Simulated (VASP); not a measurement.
# ZnCu: phonons from a supercell

Wanted: whether ZnCu is dynamically stable, and its vibrational spectrum. The start is a cell from a database of measured crystal structures.

Calculated with VASP 6.6.1; PBEsol; plane waves and PAW (Zn, Cu).

### 1. The starting structure

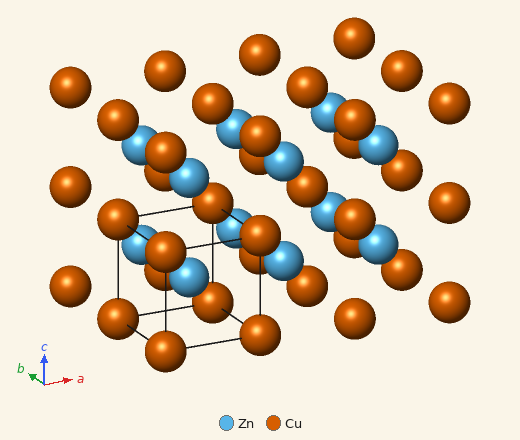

The cell as given, from a free direction (zinc blue, copper orange). 3×2×2 cells are drawn. Some periodic images of atoms are drawn too.

### 2. Relax the host

The later steps need the crystal at this functional's own lattice; a raised cutoff keeps the stress reliable while the cell changes.

The input, INCAR:

```
SYSTEM = ZnCu
PREC = Accurate
ENCUT = 390
EDIFF = 1E-06
NELM = 120
ISMEAR = 1
SIGMA = 0.15
LREAL = .FALSE.
ALGO = Normal
GGA = PS
NBANDS = 17
LASPH = .TRUE.
LORBIT = 11
LWAVE = .FALSE.
LCHARG = .FALSE.
KPAR = 4
IBRION = 2
NSW = 40
ISIF = 3
EDIFFG = -0.02
POTIM = 0.4
```

The input, POSCAR:

```
ZnCu
1.0
    2.9450000000      0.0000000000      0.0000000000
    0.0000000000      2.9450000000      0.0000000000
    0.0000000000      0.0000000000      2.9450000000
Zn Cu
1 1
Direct
    0.5000000000      0.5000000000      0.5000000000
    0.0000000000      0.0000000000      0.0000000000
```

The input, KPOINTS:

```
Automatic mesh
0
Gamma
11 11 11
0 0 0
```

PAW data sets: Zn and Cu (PBE family, release 64).

The run is started by

```console
mpirun -np 4 vasp_std
```

The program printed:

```text
[banner, memory and clock lines left out]
running    4 mpi-ranks, on    1 nodes
 distrk:  each k-point on    1 cores,    4 groups
 distr:  one band on    1 cores,    1 groups

 POSCAR found type information on POSCAR ZnCu
 POSCAR found :  2 types and       2 ions
|                                                                             |
|               ----> ADVICE to this user running VASP <----                  |
|                                                                             |
|     You enforced a specific xc type in the INCAR file but a different       |
|     [... a line on the potential file left out ...]
|     I HOPE YOU KNOW WHAT YOU ARE DOING!                                     |
|                                                                             |

 LDA part: xc-table for (Slater+PW92), standard interpolation
 POSCAR, INCAR and KPOINTS ok, starting setup
 FFT: planning ... GRIDC
 FFT: planning ... GRID_SOFT
 FFT: planning ... GRID
 WAVECAR not read
 entering main loop
       N       E                     dE             d eps       ncg     rms          rms(c)
DAV:   1     0.975165559081E+02    0.97517E+02   -0.96090E+03  2048   0.184E+03
DAV:   2    -0.439864828445E+01   -0.10192E+03   -0.98340E+02  1905   0.274E+02
DAV:   3    -0.738036823671E+01   -0.29817E+01   -0.29695E+01  2222   0.627E+01
DAV:   4    -0.740101650361E+01   -0.20648E-01   -0.20644E-01  2243   0.468E+00
DAV:   5    -0.740132881039E+01   -0.31231E-03   -0.31230E-03  2306   0.592E-01    0.103E+01
DAV:   6    -0.723820343272E+01    0.16313E+00   -0.18715E+01  1988   0.105E+02    0.667E+00
DAV:   7    -0.609867985620E+01    0.11395E+01   -0.39717E+00  2023   0.110E+02    0.220E+00
DAV:   8    -0.609888218557E+01   -0.20233E-03   -0.19097E-01  2551   0.602E+00    0.124E+00
DAV:   9    -0.608906733746E+01    0.98148E-02   -0.12976E-02  2244   0.252E+00    0.713E-02
DAV:  10    -0.608903597049E+01    0.31367E-04   -0.75393E-04  2950   0.578E-01    0.497E-02
DAV:  11    -0.608902665661E+01    0.93139E-05   -0.92922E-05  2297   0.290E-01    0.110E-02
DAV:  12    -0.608902607793E+01    0.57869E-06   -0.67652E-06  2252   0.558E-02
   1 F= -.60890261E+01 E0= -.60888911E+01  d E =-.608903E+01
 curvature:   0.00 expect dE= 0.000E+00 dE for cont linesearch  0.000E+00
 trial: gam= 0.00000 g(F)=  0.000E+00 g(S)=  0.368E-01 ort = 0.000E+00 (trialstep = 0.100E+01)
 search vector abs. value=  0.368E-01
 bond charge predicted
       N       E                     dE             d eps       ncg     rms          rms(c)
DAV:   1    -0.705021401200E+01   -0.96119E+00   -0.10519E+01  1948   0.712E+01    0.783E+00
DAV:   2    -0.652286214276E+01    0.52735E+00   -0.73969E+00  1968   0.687E+01    0.383E+00
DAV:   3    -0.614548013646E+01    0.37738E+00   -0.17049E+00  1957   0.493E+01    0.168E+00
DAV:   4    -0.611575598170E+01    0.29724E-01   -0.82198E-02  2793   0.673E+00    0.752E-01
DAV:   5    -0.610449423140E+01    0.11262E-01   -0.44001E-03  3089   0.134E+00    0.641E-02
DAV:   6    -0.610451625071E+01   -0.22019E-04   -0.48709E-04  2709   0.379E-01    0.382E-02
DAV:   7    -0.610451106875E+01    0.51820E-05   -0.44520E-05  2801   0.202E-01    0.619E-03
DAV:   8    -0.610451119395E+01   -0.12520E-06   -0.18249E-06  1291   0.462E-02
   2 F= -.61045112E+01 E0= -.61044816E+01  d E =-.154851E-01
 trial-energy change:   -0.015485  1 .order   -0.014780   -0.036805    0.007245
 step:   0.8479(harm=  0.8355)  dis= 0.00000  next Energy=    -6.105060 (dE=-0.160E-01)
 bond charge predicted
       N       E                     dE             d eps       ncg     rms          rms(c)
DAV:   1    -0.612603491689E+01   -0.21524E-01   -0.25036E-01  1950   0.115E+01    0.112E+00
DAV:   2    -0.611243024427E+01    0.13605E-01   -0.13817E-01  1966   0.929E+00    0.517E-01
DAV:   3    -0.610631678513E+01    0.61135E-02   -0.35852E-02  1952   0.561E+00    0.303E-01
DAV:   4    -0.610531821063E+01    0.99857E-03   -0.19463E-03  2670   0.128E+00    0.118E-01
DAV:   5    -0.610503864106E+01    0.27957E-03   -0.18213E-04  3008   0.222E-01    0.775E-03
DAV:   6    -0.610503930072E+01   -0.65966E-06   -0.10682E-05  2617   0.584E-02    0.358E-03
DAV:   7    -0.610504028223E+01   -0.98151E-06   -0.16091E-07  1024   0.122E-02
   3 F= -.61050403E+01 E0= -.61049997E+01  d E =-.160142E-01
 curvature:  -0.42 expect dE=-0.277E-06 dE for cont linesearch -0.277E-06
 trial: gam=-0.00424 g(F)=  0.388E-65 g(S)=  0.667E-06 ort = 0.157E-03 (trialstep = 0.970E+00)
 search vector abs. value=  0.112E-09
 reached required accuracy - stopping structural energy minimisation
```

The job ended after 14 s (4 MPI ranks of Intel Xeon Platinum 8488C (Sapphire Rapids), shared host; peak memory 0.57 GiB).

The logs omit lines about the potential files and the build; timing stands in the text.

From OUTCAR (step 2):

```text
ion  position               nearest neighbor table
   1  0.500  0.500  0.500-   2 2.55   2 2.55   2 2.55   2 2.55   2 2.55   2 2.55   2 2.55   2 2.55

  LATTYP: Found a simple cubic cell.
 ALAT       =     2.9450000000

 Subroutine GETGRP returns: Found 48 space group operations
 (whereof 48 operations were pure point group operations)

The static configuration has the point symmetry O_h .

 Found     56 irreducible k-points:

   k-points           NKPTS =     56   k-points in BZ     NKDIM =     56   number of bands    NBANDS=     17

   dimension x,y,z NGX =    20 NGY =   20 NGZ =   20
   dimension x,y,z NGXF=    40 NGYF=   40 NGZF=   40

   ENCUT  =  390.0 eV  28.66 Ry    5.35 a.u.   4.74  4.74  4.74*2*pi/ulx,y,z

   NELECT =      23.0000    total number of electrons

 k-points in reciprocal lattice and weights: Automatic mesh
   0.00000000  0.00000000  0.00000000       0.001
   0.09090909  0.00000000  0.00000000       0.005
   0.18181818  0.00000000  0.00000000       0.005
   0.27272727  0.00000000  0.00000000       0.005
   0.36363636  0.00000000  0.00000000       0.005
   0.45454545  0.00000000  0.00000000       0.005
   0.09090909  0.09090909  0.00000000       0.009
   0.18181818  0.09090909  0.00000000       0.018
   0.27272727  0.09090909  0.00000000       0.018
[...]
0.45454545  0.45454545  0.36363636       0.018
   0.45454545  0.45454545  0.45454545       0.006

 average (electrostatic) potential at core
       1 -33.7508       2 -65.7623

 E-fermi :   5.6547

 k-point     1 :       0.0000    0.0000    0.0000
  band No.  band energies     occupation
    ...
      7       2.0605      2.00000
      8       2.0605      2.00000
      9       2.9452      2.00000
     10       2.9452      2.00000
     11       2.9452      2.00000
     12      12.0769      0.00000
     13      12.0769      0.00000
     14      12.0769      0.00000
     15      17.2590      0.00000
     16      17.2590      0.00000
    ...

 k-point     2 :       0.0909    0.0000    0.0000
  band No.  band energies     occupation
    ...
      7       2.0495      2.00000
      8       2.0746      2.00000
      9       2.8912      2.00000
     10       2.8912      2.00000
     11       2.9386      2.00000
     12      10.7440      0.00000
     13      12.3140      0.00000
     14      12.3140      0.00000
     15      17.3386      0.00000
     16      17.9294      0.00000
    ...

 k-point     3 :       0.1818    0.0000    0.0000
  band No.  band energies     occupation
    ...
      7       2.0194      2.00000
      8       2.0973      2.00000
      9       2.7529      2.00000
     10       2.7529      2.00000
     11       2.9205      2.00000
     12       8.4251     -0.00000
     13      12.9988      0.00000
     14      12.9988      0.00000
     15      17.5809      0.00000
     16      18.3144      0.00000
    ...

  Total       -0.0033932     -0.0033932     -0.0033932     -0.0000000     -0.0000000     -0.0000000
  in kB       -0.2213974     -0.2213974     -0.2213974     -0.0000000     -0.0000000     -0.0000000
  external PRESSURE =      -0.2213974 kB  Pullay stress =       0.0000000 kB

  energy-cutoff  :      390.00
  volume of cell :       24.56
      direct lattice vectors                 reciprocal lattice vectors
     2.906578754  0.000000000  0.000000000     0.344047103  0.000000000  0.000000000
    -0.000000000  2.906578754  0.000000000    -0.000000000  0.344047103  0.000000000
    -0.000000000 -0.000000000  2.906578754    -0.000000000 -0.000000000  0.344047103

 POSITION                                       TOTAL-FORCE (eV/Angst)
 -----------------------------------------------------------------------------------
      1.45329      1.45329      1.45329        -0.000000      0.000000      0.000000
      0.00000      0.00000      0.00000         0.000000     -0.000000      0.000000
 -----------------------------------------------------------------------------------
    total drift:                               -0.000000      0.000000     -0.000000

  FREE ENERGIE OF THE ION-ELECTRON SYSTEM (eV)
  ---------------------------------------------------
  free  energy   TOTEN  =        -6.1050402822 eV

  energy  without entropy=       -6.1049185631  energy(sigma->0) =       -6.10499971

 reached required accuracy - stopping structural energy minimisation

 total charge
# of ion       s       p       d       tot
------------------------------------------
    1        0.592   0.561   9.738  10.891
    2        0.440   0.414   9.177  10.030
--------------------------------------------------
tot          1.031   0.975  18.915  20.921

[... 3 further parts left out ...]
```

CONTCAR:

```
ZnCu
   1.00000000000000
     2.9065787538882999    0.0000000000000000    0.0000000000000000
    -0.0000000000000000    2.9065787538882999    0.0000000000000000
    -0.0000000000000000   -0.0000000000000000    2.9065787538882999
  Zn              Cu
     1     1
Direct
     0.5000000000000000    0.5000000000000000    0.5000000000000000
     0.0000000000000000    0.0000000000000000    0.0000000000000000
```

This run has no spin polarisation. Its electron count is odd, so without a moment it is a metal by construction. The PAW data sets were made with PBE, which is usual practice but a small mismatch for other functionals. The run keeps the 48 symmetry operations of its start, so it cannot find a distortion of lower symmetry.

Step by step:

```tsv
step	energy less that of the first step (eV)	largest force (eV/Å)	pressure (GPa)	volume (Å³)
1	0.0000	0.0000	-5.00	25.54
2	-0.0155	0.0000	1.03	24.38
3	-0.0160	0.0000	-0.02	24.56
```

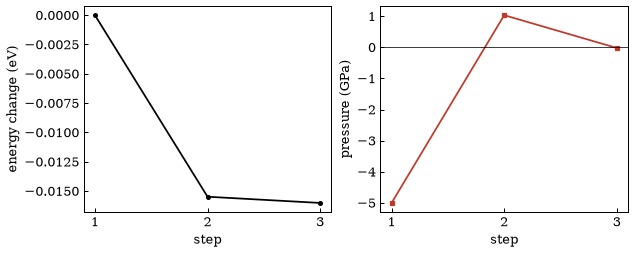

Energy and pressure along the relaxation.

```tsv
conventional cell, symmetrised	before	after	change
a (Å)	2.945	2.907	-1.3 %
b (Å)	2.945	2.907	-1.3 %
c (Å)	2.945	2.907	-1.3 %
volume (Å³/atom)	12.77	12.28	-3.9 %
```

The relaxed structure:

```cif
data_structure
_symmetry_space_group_name_H-M 'P 1'
_symmetry_Int_Tables_number 1
_cell_length_a 2.9066
_cell_length_b 2.9066
_cell_length_c 2.9066
_cell_angle_alpha 90.000
_cell_angle_beta 90.000
_cell_angle_gamma 90.000
_cell_volume 24.56
loop_
_atom_site_label
_atom_site_type_symbol
_atom_site_fract_x
_atom_site_fract_y
_atom_site_fract_z
_atom_site_occupancy
Zn1 Zn 0.50000 0.50000 0.50000 1
Cu2 Cu 0.00000 0.00000 0.00000 1
```

This step gave:

| Quantity | Value |
| --- | --- |
| electronic steps | 27 |
| electrons | 23 |
| free energy (TOTEN) | -6.105 eV |
| Fermi energy | 5.655 eV |
| pressure | -0.02214 GPa |
| metallic | yes |

The run ended after 3 ionic steps, 0.016 eV below its first step, once forces and stress met EDIFFG = -0.02.

[end of part 1 of 3]

[Lines on the potential files, build, host, timing and source positions are cut from VASP's logs without a mark.]

[Logs are printed without paths, hosts, clocks, repeated set-up lines and the standing remarks that a program may print on its own settings, such as how far it seeks lower states.]

[Hosts, paths, dates, database ids (printed as entryN), source tags and the programs' standing remarks are cut or masked in the printed files.]

[Runs that stopped without an error message from VASP are left out.]
